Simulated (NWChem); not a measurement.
**BrF (bromine fluoride) at B3LYP/6-31G(d) (Cartesian functions)**

Wanted: energy and gradient of BrF (bromine fluoride). 

The calculation is run with NWChem 7.3.0.

5 further runs of the same task are left out: 3 that didn't finish, 2 set aside as unsound or not needed. Runs told in other sessions of the task aren't counted.

**What was measured.**

NIST CCCBDB quotes, for the gas: dipole moment 1.42 D.

The results are compared with them further down.

### Step 1. The structure to begin with

BrF: 2 atoms, total charge 0, spin state singlet. SMILES: `FBr`. The shape is that of a PBE0-D4/def2-TZVP optimisation.

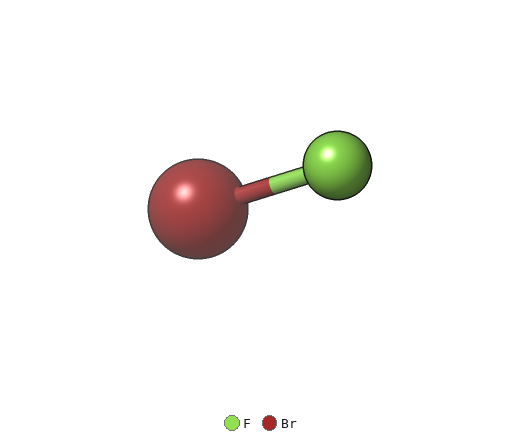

Viewed from a chosen angle; fluorine green, bromine red.

### Step 2. Energy and gradient at B3LYP/6-31G(d) (Cartesian functions)

input.nw

```
start input
title "BrF B3LYP"
memory stack 880 mb heap 220 mb global 1100 mb

geometry noautosym nocenter noautoz
F        0.000000       0.000000       0.023210
Br       0.000000       0.000000       1.776730
end

basis cartesian
* library 6-31G*
end

dft
xc b3lyp
grid xfine
convergence energy 1e-08
maxiter 100
mulliken
print medium
end

task dft gradient
```

Launch:

```sh
$ nwchem input.nw > input.out
```

What it wrote:

```text
Northwest Computational Chemistry Package (NWChem) 7.3.0
             --------------------------------------------------------

           Job information
           ---------------

    nwchem branch   = 7.3.0
    use scalapack   = T
    input           = input.nw
    prefix          = input.
    data base       = ./input.db
    status          = startup
    nproc           =        1

           Memory information
           ------------------

    heap     =     28835840 doubles =      220.0 Mbytes
    stack    =    115343357 doubles =      880.0 Mbytes
    global   =    144179200 doubles =     1100.0 Mbytes (distinct from heap & stack)
    total    =    288358397 doubles =     2200.0 Mbytes
    verify   = yes
    hardfail = no

           Directory information
           ---------------------

  0 permanent = .
  0 scratch   = .

                                NWChem Input Module
                                -------------------

                                     BrF B3LYP
                                     ---------

 Scaling coordinates for geometry "geometry" by  1.889725989
 (inverse scale =  0.529177249)

                             Geometry "geometry" -> ""
                             -------------------------

 Output coordinates in angstroms (scale by  1.889725989 to convert to a.u.)

  No.       Tag          Charge          X              Y              Z
 ---- ---------------- ---------- -------------- -------------- --------------
    1 F                    9.0000     0.00000000     0.00000000     0.02321000
    2 Br                  35.0000     0.00000000     0.00000000     1.77673000

      Atomic Mass
      -----------

      F                 18.998400
      Br                79.916500

 Effective nuclear repulsion energy (a.u.)      95.0606970179

            Nuclear Dipole moment (a.u.)
            ----------------------------
        X                 Y               Z
 ---------------- ---------------- ----------------
     0.0000000000     0.0000000000   117.9083948109

            XYZ format geometry
            -------------------
     2
 geometry
 F                     0.00000000     0.00000000     0.02321000
 Br                    0.00000000     0.00000000     1.77673000

 ==============================================================================
                                internuclear distances
 ------------------------------------------------------------------------------
       center one      |      center two      | atomic units |  angstroms
 ------------------------------------------------------------------------------
    2 Br               |   1 F                |     3.31367  |     1.75352
 ------------------------------------------------------------------------------
                         number of included internuclear distances:          1
 ==============================================================================

 Summary of "ao basis" -> "" (cartesian)
 ------------------------------------------------------------------------------
       Tag                 Description            Shells   Functions and Types
 ---------------- ------------------------------  ------  ---------------------
 *                           6-31G*                   on all atoms

                                 NWChem DFT Module
                                 -----------------

                                     BrF B3LYP

                      Basis "ao basis" -> "ao basis" (cartesian)
                      -----
  [basis functions not shown]

 Summary of "ao basis" -> "ao basis" (cartesian)
 ------------------------------------------------------------------------------
       Tag                 Description            Shells   Functions and Types
 ---------------- ------------------------------  ------  ---------------------
 F                           6-31G*                  6       15   3s2p1d
 Br                          6-31G*                 12       35   5s4p3d

 Summary of "ao basis" -> "ao basis" (cartesian)
 ------------------------------------------------------------------------------
       Tag                 Description            Shells   Functions and Types
 ---------------- ------------------------------  ------  ---------------------
 F                           6-31G*                  6       15   3s2p1d
 Br                          6-31G*                 12       35   5s4p3d

  Caching 1-el integrals
  itol2e modified to match energy
  convergence criterion.
  tol_rho modified to match energy
  convergence criterion.

            General Information
            -------------------
          SCF calculation type: DFT
          Wavefunction type:  closed shell.
          No. of atoms     :     2
          No. of electrons :    44
           Alpha electrons :    22
            Beta electrons :    22
          Charge           :     0
          Spin multiplicity:     1
          Use of symmetry is: off; symmetry adaption is: off
          Maximum number of iterations: 100
          AO basis - number of functions:    50
                     number of shells:    18
          Convergence on energy requested:  1.00D-08
          Convergence on density requested:  1.00D-05
          Convergence on gradient requested:  5.00D-04

[... 20 lines left out ...]
          Spatial weights used:  Erf1
[... 1 line left out ...]
          Convergence Information
[... 1 line left out ...]
          Convergence aids based upon iterative change in
          total energy or number of iterations.
[... 55 lines left out ...]
   convergence    iter        energy       DeltaE   RMS-Dens  Diis-err    time
[... 13 lines left out ...]
         Total DFT energy =    -2673.648444997932
      One electron energy =    -3908.974040454993
           Coulomb energy =     1242.007342330871
    Exchange-Corr. energy =     -101.742443891754
 Nuclear repulsion energy =       95.060697017944
[... 5 lines left out ...]
                       DFT Final Molecular Orbital Analysis
[... 358 lines left out ...]
     ---------------------------------------------
      Total Density - Mulliken Population Analysis
     ---------------------------------------------

    Atom       Charge   Shell Charges
 -----------   ------   -------------------------------------------------------
    1 F    9     9.30   1.99  0.96  3.25  0.97  2.06  0.06
    2 Br  35    34.70   2.00  1.99  6.00  1.93  5.98  1.67  3.58  0.33  1.10  7.02  2.95  0.14

     -------------------------------------------
      Total Density - Lowdin Population Analysis
     -------------------------------------------

    Atom       Charge   Shell Charges
 -----------   ------   -------------------------------------------------------
    1 F    9     9.31   1.98  0.88  3.15  0.55  2.22  0.53
    2 Br  35    34.69   2.00  1.91  5.99  0.78  5.89  0.58  3.28  0.35  1.50  7.77  3.59  1.04

 center of mass
 --------------
 x =   0.00000000 y =   0.00000000 z =   2.72108201

 moments of inertia (a.u.)
 ------------------
         168.543064145781           0.000000000000           0.000000000000
           0.000000000000         168.543064145781           0.000000000000
           0.000000000000           0.000000000000           0.000000000000

     Multipole analysis of the density
     ---------------------------------

     L   x y z        total         alpha         beta         nuclear
     -   - - -        -----         -----         ----         -------
     0   0 0 0     -0.000000    -22.000000    -22.000000     44.000000

     1   1 0 0      0.000000      0.000000      0.000000      0.000000
[... 8 lines of this table left out ...]
     2   0 0 2    -13.093223   -203.833239   -203.833239    394.573254

            General Information
            -------------------
          SCF calculation type: DFT
          Wavefunction type:  closed shell.
          No. of atoms     :     2
          No. of electrons :    44
           Alpha electrons :    22
            Beta electrons :    22
          Charge           :     0
          Spin multiplicity:     1
          Use of symmetry is: off; symmetry adaption is: off
          Maximum number of iterations: 100
          AO basis - number of functions:    50
                     number of shells:    18
          Convergence on energy requested:  1.00D-08
          Convergence on density requested:  1.00D-05
          Convergence on gradient requested:  5.00D-04

              XC Information
              --------------
                         B3LYP Method XC Potential
                     Hartree-Fock (Exact) Exchange  0.200
                        Slater Exchange Functional  0.800 local
                    Becke 1988 Exchange Functional  0.720 non-local
              Lee-Yang-Parr Correlation Functional  0.810
                  VWN I RPA Correlation Functional  0.190 local

             Grid Information
             ----------------
          Grid used for XC integration:  xfine
          Radial quadrature: Mura-Knowles
          Angular quadrature: Lebedev.
          Tag              B.-S. Rad. Rad. Pts. Rad. Cut. Ang. Pts.
          ---              ---------- --------- --------- ---------
          F                   0.50      100           7.0      1454
          Br                  1.15      160           6.0      1454
          Grid pruning is: on
          Number of quadrature shells:   260
          Spatial weights used:  Erf1

          Convergence Information
          -----------------------
          Convergence aids based upon iterative change in
          total energy or number of iterations.
          Levelshifting, if invoked, occurs when the
          HOMO/LUMO gap drops below (HL_TOL):  1.00D-02
          DIIS, if invoked, will attempt to extrapolate
          using up to (NFOCK): 10 stored Fock matrices.

                    Damping( 0%)  Levelshifting(0.5)       DIIS
                  --------------- ------------------- ---------------
          dE  on:    start            ASAP                start
          dE off:    2 iters        100 iters           100 iters

      Screening Tolerance Information
      -------------------------------
          Density screening/tol_rho:  1.00D-11
          AO Gaussian exp screening on grid/accAOfunc:  18
          CD Gaussian exp screening on grid/accCDfunc:  20
          XC Gaussian exp screening on grid/accXCfunc:  20
          Schwarz screening/accCoul:  1.00D-09

                            NWChem DFT Gradient Module
                            --------------------------

                                     BrF B3LYP

  charge          =   0.00
  wavefunction    = closed shell

                         DFT ENERGY GRADIENTS

    atom               coordinates                        gradient
                 x          y          z           x          y          z
   1 F       0.000000   0.000000   0.043861   -0.000000  -0.000000   0.020128
   2 Br      0.000000   0.000000   3.357533    0.000000   0.000000  -0.020128

                 ----------------------------------------
                 |  Time  |  1-e(secs)   |  2-e(secs)   |
                 ----------------------------------------
                 |  CPU   |       0.00   |       1.68   |
                 ----------------------------------------
                 |  WALL  |       0.00   |       1.68   |
                 ----------------------------------------

 Task  times  cpu:        8.3s     wall:        8.3s
 Total times  cpu:        8.3s     wall:        8.3s
```

It took 9 s on 1 thread of Intel Xeon Platinum 8375C at 2.90GHz (Ice Lake), shared host; peak memory 0.11 GiB.

### Step 3. What came out

Level: B3LYP/6-31G* (Cartesian functions).

| quantity | value |
| --- | --- |
| total energy | -2673.64844 Eh |
| dipole moment | 1.33 D |
| HOMO energy | -8.29 eV |
| LUMO energy | -3.30 eV |
| HOMO–LUMO gap | 4.99 eV |
| largest force on an atom | 1.035 eV/Å |

What this shows: The largest force is 1.04 eV/Å: the shape isn't a stationary point for this species at this level. Experiment gives 1.42 D for the dipole moment (NIST CCCBDB), so the computed value is 0.09 D (6 %) too low.
